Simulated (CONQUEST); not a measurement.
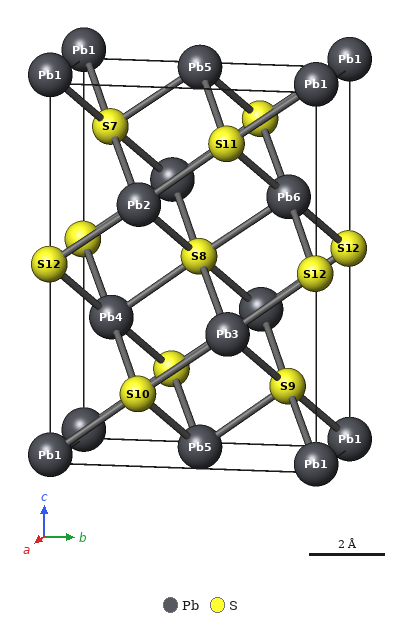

Fig. 1: The structure as given in the input (ball-and-stick view of the cell of the calculation, seen slightly off an axis; atoms are numbered from 1 in the order of the input). Near neighbours in the crystal (not all of them lie inside the picture): Pb has 6 S at 2.95 to 3.03 Å; S has 6 Pb at 2.95 to 3.03 Å.

## Run report: PbS, band-structure run

- system: PbS (12 atoms in the cell)
- method: Kohn-Sham DFT of a periodic cell, PBE, PseudoDojo NC LDA, no spin polarisation (CONQUEST 1.3)

The structure derives from a Materials Project entry. It belongs to a series of runs on one base structure; here: atoms moved at random by about 0.1 A.

## The input
```
IO.Title PbS
IO.Coordinates coords.dat
IO.FractionalAtomicCoords T
IO.Iprint 2
IO.Iprint_init 1
General.NumberOfSpecies 2
General.PseudopotentialType hamann
General.DistanceUnits A
General.FunctionalType 101
General.DifferentFunctional T
AtomMove.TypeOfRun static
AtomMove.FullStress T
Grid.GridCutoff 120
DM.SolutionMethod diagon
Diag.MPMesh F
Diag.kT 0.00183747
minE.SCTolerance 1e-6
Diag.SmearingType 1
Diag.MPOrder 1
SC.MaxIters 100
minE.SelfConsistent F
General.LoadRho T
Diag.KspaceLines T
Diag.NumKptLines 12
Diag.NumKpts 8
IO.writeDOS T
%block ChemicalSpeciesLabel
1 207.200 Pb
2 32.070 S
%endblock
%block Diag.KpointLines
0.000000 0.000000 0.000000
0.500000 0.000000 0.000000
0.500000 0.000000 0.000000
0.500000 0.500000 0.000000
0.500000 0.500000 0.000000
0.000000 0.500000 0.000000
0.000000 0.500000 0.000000
0.000000 0.000000 0.000000
0.000000 0.000000 0.000000
0.000000 0.000000 0.500000
0.000000 0.000000 0.500000
0.500000 0.000000 0.500000
0.500000 0.000000 0.500000
0.500000 0.500000 0.500000
0.500000 0.500000 0.500000
0.000000 0.500000 0.500000
0.000000 0.500000 0.500000
0.000000 0.000000 0.500000
0.000000 0.500000 0.000000
0.000000 0.500000 0.500000
0.500000 0.000000 0.500000
0.500000 0.000000 0.000000
0.500000 0.500000 0.000000
0.500000 0.500000 0.500000
%endblock
```

Run on 1 thread of Intel Xeon (Sapphire Rapids), 16 GiB of memory available, shared host.

Run as:
```bash
Conquest (self-consistent run, then this one in the same folder)
```

## Output
```
Simulation cell dimensions:     4.2253 A  x     7.3185 A  x    10.3557 A

      Atomic coordinates (A )
         Atom         X         Y         Z  Species
            1    0.0432    0.0075    0.4463        1
            2    0.0432    4.6174   13.4926        1
            3    0.0432    9.2274    6.9695        1
            4    4.0355    2.3125    6.9695        1
            5    4.0355    6.9224    0.4463        1
            6    4.0355   11.5324   13.4926        1
            7    3.9764    2.2477   16.7770        2
            8    3.9764    6.8577   10.2538        2
            9    3.9764   11.4677    3.7306        2
           10    7.9687    4.5527    3.7306        2
           11    7.9687    9.1627   16.7770        2
           12    7.9687   13.7727   10.2538        2
    Using
        This calculation includes non-local pseudopotentials,
         with a maximum core radius of      7.45175116

    Job title: PbS
    Job to be run: static calculation

    Ground state search:
      Support functions represented with PAO basis
      1:1 PAO to SF mapping
      Non-spin-polarised electrons
      Solving for the K matrix using diagonalisation
      Using order  1 Methfessel-Paxton smearing

    Integration grid size:     40 x   72 x  100

    Integration grid spacing:  0.106 A  x 0.102 A  x 0.104 A

    Number of species:  2
    --------------------------------------------------------
    |   #  mass (au)  Charge (e)  SF Rad (A )  NSF  Label  |
    --------------------------------------------------------
    |   1    207.200      14.000        4.120   14  Pb     |
    |   2     32.070       6.000        3.380    9  S      |
    --------------------------------------------------------

    The functional used will be GGA PBE96

           radial cut-off to be used is taken to be max PAO cut-off radius for this species:    7.451751

           greatest ang. mom. for making density from PAOs:  2

           radial cut-off to be used is taken to be max PAO cut-off radius for this species:    6.083497

           greatest ang. mom. for making density from PAOs:  2
    Minimum blocs/proc is     4500. Maximum blocs/proc is     4500
    set_atom_dens: In set_atomic_density, electrons :     120.000000000000
 matrix_size & matrix_size_padH =          138         138

    Screened ion int: energy:    -369.306082810427 Ha

          Harris-Foulkes Energy            :      -489.429363649730305 Ha
          GroundState Energy (kT --> 0)    :      -489.429354286974274 Ha
          Free Energy (E-TS)               :      -489.429349605596201 Ha
          DFT Total Energy                 :      -489.366467161613457 Ha
          Total number of electrons        :       120.000171913272837
      | Number of electrons      =       120.000172
      |* band energy as 2Tr[K.H] =       -69.501424532468064 Ha
      |  screened ion-ion energy =      -369.306082810427199 Ha
      |  Ha correction           =         1.966154970136393 Ha
      |  XC correction           =       -52.588011276971443 Ha
      | GS Energy with kT -> 0   =      -489.429354286974274 Ha
      | Free Energy as E-TS      =      -489.429349605596201 Ha
      |* Harris-Foulkes energy   =      -489.429363649730305 Ha
      |* DFT total energy        =      -489.366467161613457 Ha
      |  estimated accuracy      =        -0.062896488116849 Ha
    get_E_and_F: Change in energy during last step of electronic optimisation:  0.00000E+00

    BIBLIOGRAPHY: Please consider citing the following references in the conquest.bib file

    CONQUEST:         Bowler2002pt, Miyazaki2004, Nakata2020
    Basis:            Bowler2019
    DM:               Bowler:2006xr
    Pseudopotentials: Hamann2013, Bowler2019
    XC functional:    Perdew1996

    Warnings written to file Conquest_warnings; please check
```

## File coords.dat
```
    4.2253234120     0.0000000000     0.0000000000
    0.0000000000     7.3184748270     0.0000000000
    0.0000000000     0.0000000000    10.3557487550
12
  0.0054075000   0.0005405000   0.0228050000 1 T T T
  0.0054075000   0.3338738330   0.6894716670 1 T T T
  0.0054075000   0.6672071670   0.3561383330 1 T T T
  0.5054075000   0.1672071670   0.3561383330 1 T T T
  0.5054075000   0.5005405000   0.0228050000 1 T T T
  0.5054075000   0.8338738330   0.6894716670 1 T T T
  0.4980005000   0.1625275000   0.8573020000 2 T T T
  0.4980005000   0.4958608330   0.5239686670 2 T T T
  0.4980005000   0.8291941670   0.1906353330 2 T T T
  0.9980005000   0.3291941670   0.1906353330 2 T T T
  0.9980005000   0.6625275000   0.8573020000 2 T T T
  0.9980005000   0.9958608330   0.5239686670 2 T T T
```

## Key numbers

```tsv
quantity	value
outcome	converged
space group (tolerance 0.01 Å)	Cm (8)
electrons treated	120
Fermi energy of the self-consistent step	−4.377 eV
gap on the band path	0.71 eV
wall time	12 s
peak memory	0.69 GiB
```

## Notes

Further notes kept with the run: read_and_write: Functional in input file differs to pseudopotential but proceeding: 101 -1012. Points of doubt noted for this run: output prints bohr positions as angstrom; potential of other functional; small atomic basis. Spin–orbit coupling is left out, which matters for Pb.
